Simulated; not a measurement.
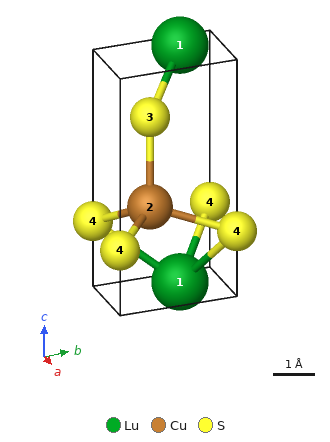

The structure (ball-and-stick view of the cell of the calculation, seen slightly off an axis; atoms are numbered from 1 in the order of the input). An atom can appear more than once, as a periodic image.

# LuCuS2: phonon calculation (part 1 of 2)

The run: phonon calculation of LuCuS2 (P3m1, 4 atoms in the cell). Method and program: DFT, PBEsol, all-electron LAPW, scalar-relativistic; harmonic phonons by finite displacements, no spin polarisation.

The structure derives from a Materials Project entry. It belongs to a series of runs on one base structure; here: volume scaled by 0.980. Figures and captions count atoms from 1; the log counts them from 0 in places.

## Input file
```yaml
crystal:
  lattice:
    - [3.77357847596, 0.0, 0.0]
    - [-1.88678923798, 3.26801482335, 0.0]
    - [0.0, 0.0, 5.94901163037]
  atoms:
    - { symbol: Lu, position: [0.333333333333, 0.666666666667, 0.005804639096] }
    - { symbol: Cu, position: [0.666666666667, 0.333333333333, 0.391962020446] }
    - { symbol: S, position: [0.666666666667, 0.333333333333, 0.769867512381] }
    - { symbol: S, position: [0.0, 0.0, 0.275365828078] }
kpoints:
  mp_grid: { grid: [6, 6, 4] }
scf:
  occupations: { method: fixed }
hamiltonian:
  xc: pbesol
  pseudopotentials: { kind: all_electron, lapw: { basis_error: 0.0005 } }
phonons:
  supercell: [1, 1, 1]
```

Run as:
```bash
dft run input.yaml --threads 1 --pin off --max-ram 3072MiB --backend cpu --events-out ev --progress --plain --runs-dir out
```

## Log
```
LAPW: plane waves up to 9.797 Å⁻¹, error target 5.0e-4 eV per atom; small_component_spin mean_spin; S in spheres of 0.978 Å, 14 of its electrons in bands, Dirac shells []; Cu in spheres of 1.202 Å, 19 of its electrons in bands, Dirac shells []; Lu in spheres of 1.318 Å, 41 of its electrons in bands, Dirac shells [] (how accurate: hamiltonian.pseudopotentials.lapw.basis_error, Limitations)
Engine: dft, aarch64-unknown-linux-gnu
Pseudopotentials: kind: all_electron
Pseudopotential: Lu, LAPW, valence charge 41, lapw/all_electron/scalar/gaussian/Lu, Koelling and Harmon's equation, gaussian nucleus
Pseudopotential: Cu, LAPW, valence charge 19, lapw/all_electron/scalar/gaussian/Cu, Koelling and Harmon's equation, gaussian nucleus
Pseudopotential: S, LAPW, valence charge 14, lapw/all_electron/scalar/gaussian/S, Koelling and Harmon's equation, gaussian nucleus
Functional definition: PBEsol
  exchange = pbesol_x
  correlation = pbesol_c
davidson cushion auto → on  (no smearing: the cushion is to keep the highest requested band from converging to the state above it; pin scf.eigensolver.cushion to override)
Crystal: 4 atoms, lattice volume = 73.364 Å³
Basis set: ecut = 365.65534829941527 eV, 1141 PW (Γ), exchange–correlation at level 2
Bands: 53, of which v1, the nominal top of the filled ones, is band 44 counted from 1 (43 counted from 0)
Symmetry: 6 space group operations
k-points: 24 of 144 (time reversal used)
Non-local potential: Lu, projectors of the file, none
Non-local potential: Cu, projectors of the file, none
Non-local potential: S, projectors of the file, none
Initial density: superposition of atomic densities (chi_scale 0.1, normalization cell, long waves kept (reshape's long-wave potential 0.12 eV rms))
Initial wavefunctions: plane waves of lowest kinetic energy (no species holds an atomic orbital)
Functional: x = pbesol(κ = 0.804, μ = 0.12345679012345678), c = pbesol(β = 0.046)
iter 1 solved again at ethr=7.43e-3 eV; its pass at ethr=1.00e-1 eV (dr2=6.54e0 eV) is discarded
SCF iter   1: F=—  HF=-462818.882456 eV  |F-HF|=—  |Δ(HF+E_count)|=         —  Δρ=6.37e-2  dr2=6.55e0  ethr=7.43e-3  ⟨swp⟩=2.0  Hψ=8240  notcnv=0
preconditioner: auto → Resta (q_TF=auto, 2.812 Å⁻¹)  ε∞=6.9  [insulator: Δε(μ)=0.262 eV  Ē_g=12.103 eV  n_scr=22 (ndim 8)  ℏωp=29.4 eV  f_vac=0.088  ε∞_Penn≈6.9]
SCF iter   2: F=—  HF=-462824.379253 eV  |F-HF|=—  |Δ(HF+E_count)|=    5.50e0  Δρ=4.16e-2  dr2=2.47e0  ethr=7.43e-3  ⟨swp⟩=3.0  Hψ=3874  notcnv=0
SCF iter   3: F=—  HF=-462817.923228 eV  |F-HF|=—  |Δ(HF+E_count)|=    6.46e0  Δρ=2.68e-2  dr2=9.71e-1  ethr=2.81e-3  ⟨swp⟩=3.0  Hψ=3872  notcnv=0
SCF iter   4: F=—  HF=-462816.890712 eV  |F-HF|=—  |Δ(HF+E_count)|=    1.03e0  Δρ=1.91e-2  dr2=6.12e-1  ethr=1.10e-3  ⟨swp⟩=3.0  Hψ=3896  notcnv=0
SCF iter   5: F=—  HF=-462816.666999 eV  |F-HF|=—  |Δ(HF+E_count)|=   2.24e-1  Δρ=7.90e-3  dr2=8.89e-2  ethr=6.96e-4  ⟨swp⟩=2.0  Hψ=3616  notcnv=0
SCF iter   6: F=—  HF=-462816.619891 eV  |F-HF|=—  |Δ(HF+E_count)|=         —  Δρ=3.16e-3  dr2=1.61e-2  ethr=1.01e-4  ⟨swp⟩=2.1  Hψ=3830  notcnv=0
the basis was enlarged: its passes take 558.1 KiB over the memory plan, 1 of 1 planned eigensolver slots
iter 7 solved again at ethr=1.29e-6 eV; its pass at ethr=1.83e-5 eV (dr2=1.14e-3 eV) is discarded
SCF iter   7: F=—  HF=-462816.608288 eV  |F-HF|=—  |Δ(HF+E_count)|=   1.16e-2  Δρ=1.00e-3  dr2=1.14e-3  ethr=1.29e-6  ⟨swp⟩=2.0  Hψ=6683  notcnv=0
SCF iter   8: F=—  HF=-462816.608404 eV  |F-HF|=—  |Δ(HF+E_count)|=   1.16e-4  Δρ=2.82e-4  dr2=8.80e-5  ethr=1.29e-6  ⟨swp⟩=3.0  Hψ=4010  notcnv=0
SCF iter   9: F=—  HF=-462816.608476 eV  |F-HF|=—  |Δ(HF+E_count)|=   7.16e-5  Δρ=1.25e-4  dr2=2.01e-5  ethr=1.00e-7  ⟨swp⟩=3.1  Hψ=4209  notcnv=0
SCF iter  10: F=—  HF=-462816.608470 eV  |F-HF|=—  |Δ(HF+E_count)|=   5.61e-6  Δρ=4.02e-5  dr2=1.96e-6  ethr=2.28e-8  ⟨swp⟩=3.0  Hψ=4031  notcnv=0
SCF iter  11: F=—  HF=-462816.608470 eV  |F-HF|=—  |Δ(HF+E_count)|=   3.47e-7  Δρ=1.70e-5  dr2=3.55e-7  ethr=2.22e-9  ⟨swp⟩=3.1  Hψ=4030  notcnv=0
SCF iter  12: F=—  HF=-462816.608470 eV  |F-HF|=—  |Δ(HF+E_count)|=   2.71e-8  Δρ=7.03e-6  dr2=5.90e-8  ethr=4.04e-10  ⟨swp⟩=3.1  Hψ=4058  notcnv=0
SCF iter  13: F=—  HF=-462816.608470 eV  |F-HF|=—  |Δ(HF+E_count)|=   4.71e-9  Δρ=2.10e-6  dr2=4.67e-9  ethr=6.70e-11  ⟨swp⟩=3.0  Hψ=4061  notcnv=0
SCF iter  14: F=—  HF=-462816.608470 eV  |F-HF|=—  |Δ(HF+E_count)|=   1.34e-9  Δρ=8.51e-7  dr2=8.48e-10  ethr=1.28e-11 (applied; sched 5.31e-12)  ⟨swp⟩=3.0  Hψ=3982  notcnv=0
SCF iter  15: F=-462816.608470 eV  HF=-462816.608470 eV  |F-HF|=1.05e-9  |Δ(HF+E_count)|=  3.49e-10  Δρ=4.15e-7  dr2=1.73e-10  ethr=1.21e-11 (applied; sched 1.00e-12)  ⟨swp⟩=2.1  Hψ=3828  notcnv=0
SCF 1 converged in 15 iterations: F = -462816.608470 eV  dr2 = 1.73e-10
Symmetry: 2 space group operations
k-points: 47 of 144 (time reversal used)
Initial density: handed on by an earlier stage of this run
Initial wavefunctions: plane waves of lowest kinetic energy (no species holds an atomic orbital; no wavefunctions were taken with the density)
iter 1 solved again at ethr=4.62e-7 eV; its pass at ethr=1.00e-1 eV (dr2=4.07e-4 eV) is discarded
SCF iter   1: F=—  HF=-462816.608252 eV  |F-HF|=—  |Δ(HF+E_count)|=         —  Δρ=5.05e-4  dr2=3.84e-4  ethr=4.62e-7  ⟨swp⟩=4.2  Hψ=20101  notcnv=0
preconditioner: auto → Resta (q_TF=auto, 2.812 Å⁻¹)  ε∞=6.4  [insulator: Δε(μ)=1.119 eV  Ē_g=12.711 eV  n_scr=22 (ndim 8)  ℏωp=29.4 eV  f_vac=0.121  ε∞_Penn≈6.4]
SCF iter   2: F=—  HF=-462816.608155 eV  |F-HF|=—  |Δ(HF+E_count)|=   9.71e-5  Δρ=2.75e-4  dr2=1.18e-4  ethr=4.37e-7  ⟨swp⟩=2.1  Hψ=7501  notcnv=0
SCF iter   3: F=—  HF=-462816.608176 eV  |F-HF|=—  |Δ(HF+E_count)|=   2.05e-5  Δρ=1.79e-4  dr2=4.56e-5  ethr=1.35e-7  ⟨swp⟩=3.0  Hψ=8154  notcnv=0  recentre
iter 4 solved again at ethr=4.91e-9 eV; its pass at ethr=5.18e-8 eV (dr2=4.32e-6 eV) is discarded
SCF iter   4: F=—  HF=-462816.608118 eV  |F-HF|=—  |Δ(HF+E_count)|=   5.71e-5  Δρ=6.70e-5  dr2=4.32e-6  ethr=4.91e-9  ⟨swp⟩=2.0  Hψ=13216  notcnv=0
SCF iter   5: F=—  HF=-462816.608118 eV  |F-HF|=—  |Δ(HF+E_count)|=   7.05e-7  Δρ=1.39e-5  dr2=1.46e-7  ethr=4.91e-9  ⟨swp⟩=2.8  Hψ=7555  notcnv=0
SCF iter   6: F=—  HF=-462816.608117 eV  |F-HF|=—  |Δ(HF+E_count)|=   5.17e-7  Δρ=1.07e-5  dr2=7.02e-8  ethr=1.66e-10  ⟨swp⟩=3.0  Hψ=8132  notcnv=0
SCF iter   7: F=—  HF=-462816.608117 eV  |F-HF|=—  |Δ(HF+E_count)|=   1.80e-9  Δρ=4.81e-6  dr2=1.54e-8  ethr=7.98e-11  ⟨swp⟩=2.0  Hψ=7496  notcnv=0
SCF iter   8: F=—  HF=-462816.608117 eV  |F-HF|=—  |Δ(HF+E_count)|=   4.07e-9  Δρ=1.18e-6  dr2=1.46e-9  ethr=1.74e-11  ⟨swp⟩=3.0  Hψ=7694  notcnv=0
SCF iter   9: F=-462816.608117 eV  HF=-462816.608117 eV  |F-HF|=1.75e-10  |Δ(HF+E_count)|=  2.33e-10  Δρ=4.03e-7  dr2=1.89e-10  ethr=1.21e-11 (applied; sched 1.66e-12)  ⟨swp⟩=2.0  Hψ=7496  notcnv=0
SCF 2 converged in 9 iterations: F = -462816.608117 eV  dr2 = 1.89e-10
iter 1 solved again at ethr=4.67e-7 eV; its pass at ethr=1.00e-1 eV (dr2=4.11e-4 eV) is discarded
SCF iter   1: F=—  HF=-462816.608246 eV  |F-HF|=—  |Δ(HF+E_count)|=         —  Δρ=5.07e-4  dr2=3.88e-4  ethr=4.67e-7  ⟨swp⟩=4.2  Hψ=20097  notcnv=0
preconditioner: auto → Resta (q_TF=auto, 2.812 Å⁻¹)  ε∞=6.4  [insulator: Δε(μ)=1.134 eV  Ē_g=12.711 eV  n_scr=22 (ndim 8)  ℏωp=29.4 eV  f_vac=0.121  ε∞_Penn≈6.4]
SCF iter   2: F=—  HF=-462816.608147 eV  |F-HF|=—  |Δ(HF+E_count)|=   9.82e-5  Δρ=2.76e-4  dr2=1.19e-4  ethr=4.41e-7  ⟨swp⟩=2.1  Hψ=7502  notcnv=0
SCF iter   3: F=—  HF=-462816.608162 eV  |F-HF|=—  |Δ(HF+E_count)|=   1.48e-5  Δρ=1.71e-4  dr2=4.10e-5  ethr=1.35e-7  ⟨swp⟩=3.0  Hψ=8134  notcnv=0  recentre
SCF iter   4: F=—  HF=-462816.608111 eV  |F-HF|=—  |Δ(HF+E_count)|=   5.15e-5  Δρ=6.66e-5  dr2=4.33e-6  ethr=4.66e-8  ⟨swp⟩=3.0  Hψ=7727  notcnv=0
iter 5 solved again at ethr=1.40e-10 eV; its pass at ethr=4.92e-9 eV (dr2=1.23e-7 eV) is discarded
SCF iter   5: F=—  HF=-462816.608110 eV  |F-HF|=—  |Δ(HF+E_count)|=   9.98e-7  Δρ=1.32e-5  dr2=1.23e-7  ethr=1.40e-10  ⟨swp⟩=2.2  Hψ=13086  notcnv=0
SCF iter   6: F=—  HF=-462816.608109 eV  |F-HF|=—  |Δ(HF+E_count)|=   2.20e-7  Δρ=9.55e-6  dr2=5.98e-8  ethr=1.40e-10  ⟨swp⟩=3.0  Hψ=7899  notcnv=0
SCF iter   7: F=—  HF=-462816.608109 eV  |F-HF|=—  |Δ(HF+E_count)|=   1.73e-8  Δρ=5.23e-6  dr2=1.80e-8  ethr=6.79e-11  ⟨swp⟩=2.0  Hψ=7496  notcnv=0
SCF iter   8: F=—  HF=-462816.608109 eV  |F-HF|=—  |Δ(HF+E_count)|=   3.38e-9  Δρ=1.40e-6  dr2=1.85e-9  ethr=2.05e-11  ⟨swp⟩=3.0  Hψ=7660  notcnv=0
SCF iter   9: F=-462816.608109 eV  HF=-462816.608109 eV  |F-HF|=5.82e-11  |Δ(HF+E_count)|=  4.07e-10  Δρ=4.12e-7  dr2=2.01e-10  ethr=1.21e-11 (applied; sched 2.10e-12)  ⟨swp⟩=2.0  Hψ=7497  notcnv=0
SCF 3 converged in 9 iterations: F = -462816.608109 eV  dr2 = 2.01e-10
iter 1 solved again at ethr=1.54e-7 eV; its pass at ethr=1.00e-1 eV (dr2=1.35e-4 eV) is discarded
SCF iter   1: F=—  HF=-462816.608100 eV  |F-HF|=—  |Δ(HF+E_count)|=         —  Δρ=3.46e-4  dr2=1.10e-4  ethr=1.54e-7  ⟨swp⟩=5.0  Hψ=20664  notcnv=0
preconditioner: auto → Resta (q_TF=auto, 2.812 Å⁻¹)  ε∞=6.3  [insulator: Δε(μ)=1.133 eV  Ē_g=12.712 eV  n_scr=22 (ndim 8)  ℏωp=29.4 eV  f_vac=0.121  ε∞_Penn≈6.3]
SCF iter   2: F=—  HF=-462816.608088 eV  |F-HF|=—  |Δ(HF+E_count)|=   1.26e-5  Δρ=2.02e-4  dr2=3.81e-5  ethr=1.25e-7  ⟨swp⟩=2.0  Hψ=7498  notcnv=0
SCF iter   3: F=—  HF=-462816.608086 eV  |F-HF|=—  |Δ(HF+E_count)|=   1.09e-6  Δρ=1.62e-4  dr2=3.40e-5  ethr=4.33e-8  ⟨swp⟩=3.0  Hψ=7729  notcnv=0
iter 4 solved again at ethr=2.42e-9 eV; its pass at ethr=3.87e-8 eV (dr2=2.13e-6 eV) is discarded
SCF iter   4: F=—  HF=-462816.608069 eV  |F-HF|=—  |Δ(HF+E_count)|=   1.74e-5  Δρ=4.23e-5  dr2=2.13e-6  ethr=2.42e-9  ⟨swp⟩=2.0  Hψ=13101  notcnv=0
SCF iter   5: F=—  HF=-462816.608069 eV  |F-HF|=—  |Δ(HF+E_count)|=   4.02e-8  Δρ=1.25e-5  dr2=2.60e-7  ethr=2.42e-9  ⟨swp⟩=3.0  Hψ=7704  notcnv=0
SCF iter   6: F=—  HF=-462816.608069 eV  |F-HF|=—  |Δ(HF+E_count)|=   1.20e-7  Δρ=7.92e-6  dr2=9.90e-8  ethr=2.95e-10  ⟨swp⟩=3.0  Hψ=7635  notcnv=0
SCF iter   7: F=—  HF=-462816.608069 eV  |F-HF|=—  |Δ(HF+E_count)|=   6.32e-8  Δρ=5.31e-6  dr2=4.22e-8  ethr=1.13e-10  ⟨swp⟩=2.2  Hψ=7504  notcnv=0
SCF iter   8: F=—  HF=-462816.608069 eV  |F-HF|=—  |Δ(HF+E_count)|=   5.12e-9  Δρ=1.63e-6  dr2=3.73e-9  ethr=4.80e-11  ⟨swp⟩=3.0  Hψ=8024  notcnv=0
SCF iter   9: F=-462816.608069 eV  HF=-462816.608069 eV  |F-HF|=2.33e-10  |Δ(HF+E_count)|=   1.40e-9  Δρ=5.02e-7  dr2=2.59e-10  ethr=1.25e-11 (applied; sched 4.24e-12)  ⟨swp⟩=3.0  Hψ=7718  notcnv=0
SCF 4 converged in 9 iterations: F = -462816.608069 eV  dr2 = 2.59e-10
iter 1 solved again at ethr=1.49e-7 eV; its pass at ethr=1.00e-1 eV (dr2=1.31e-4 eV) is discarded
SCF iter   1: F=—  HF=-462816.608102 eV  |F-HF|=—  |Δ(HF+E_count)|=         —  Δρ=3.46e-4  dr2=1.09e-4  ethr=1.49e-7  ⟨swp⟩=5.0  Hψ=20675  notcnv=0
preconditioner: auto → Resta (q_TF=auto, 2.812 Å⁻¹)  ε∞=6.4  [insulator: Δε(μ)=1.130 eV  Ē_g=12.710 eV  n_scr=22 (ndim 8)  ℏωp=29.4 eV  f_vac=0.121  ε∞_Penn≈6.4]
SCF iter   2: F=—  HF=-462816.608089 eV  |F-HF|=—  |Δ(HF+E_count)|=   1.29e-5  Δρ=2.02e-4  dr2=3.84e-5  ethr=1.24e-7  ⟨swp⟩=2.0  Hψ=7497  notcnv=0
SCF iter   3: F=—  HF=-462816.608089 eV  |F-HF|=—  |Δ(HF+E_count)|=   9.75e-8  Δρ=1.62e-4  dr2=3.37e-5  ethr=4.37e-8  ⟨swp⟩=3.0  Hψ=7732  notcnv=0
iter 4 solved again at ethr=2.38e-9 eV; its pass at ethr=3.83e-8 eV (dr2=2.09e-6 eV) is discarded
SCF iter   4: F=—  HF=-462816.608071 eV  |F-HF|=—  |Δ(HF+E_count)|=   1.79e-5  Δρ=4.19e-5  dr2=2.09e-6  ethr=2.38e-9  ⟨swp⟩=2.0  Hψ=13096  notcnv=0
SCF iter   5: F=—  HF=-462816.608071 eV  |F-HF|=—  |Δ(HF+E_count)|=   1.46e-7  Δρ=1.27e-5  dr2=2.71e-7  ethr=2.38e-9  ⟨swp⟩=3.0  Hψ=7713  notcnv=0
SCF iter   6: F=—  HF=-462816.608071 eV  |F-HF|=—  |Δ(HF+E_count)|=   2.43e-7  Δρ=8.47e-6  dr2=1.11e-7  ethr=3.08e-10  ⟨swp⟩=3.0  Hψ=7768  notcnv=0
SCF iter   7: F=—  HF=-462816.608071 eV  |F-HF|=—  |Δ(HF+E_count)|=   4.88e-8  Δρ=5.41e-6  dr2=4.28e-8  ethr=1.27e-10  ⟨swp⟩=2.5  Hψ=7520  notcnv=0
SCF iter   8: F=—  HF=-462816.608071 eV  |F-HF|=—  |Δ(HF+E_count)|=   5.12e-9  Δρ=1.52e-6  dr2=3.11e-9  ethr=4.87e-11  ⟨swp⟩=3.0  Hψ=8090  notcnv=0
SCF iter   9: F=-462816.608071 eV  HF=-462816.608071 eV  |F-HF|=4.66e-10  |Δ(HF+E_count)|=  3.49e-10  Δρ=4.66e-7  dr2=1.97e-10  ethr=1.24e-11 (applied; sched 3.54e-12)  ⟨swp⟩=3.0  Hψ=7689  notcnv=0
SCF 5 converged in 9 iterations: F = -462816.608071 eV  dr2 = 1.97e-10
iter 1 solved again at ethr=3.87e-7 eV; its pass at ethr=1.00e-1 eV (dr2=3.40e-4 eV) is discarded
```

Cost: the PBEsol phonon run behind this took 20 min (wall time) on one thread of Arm Neoverse V1, with a peak memory of 0.75 GiB. The host was shared with other jobs. The program was a development build.
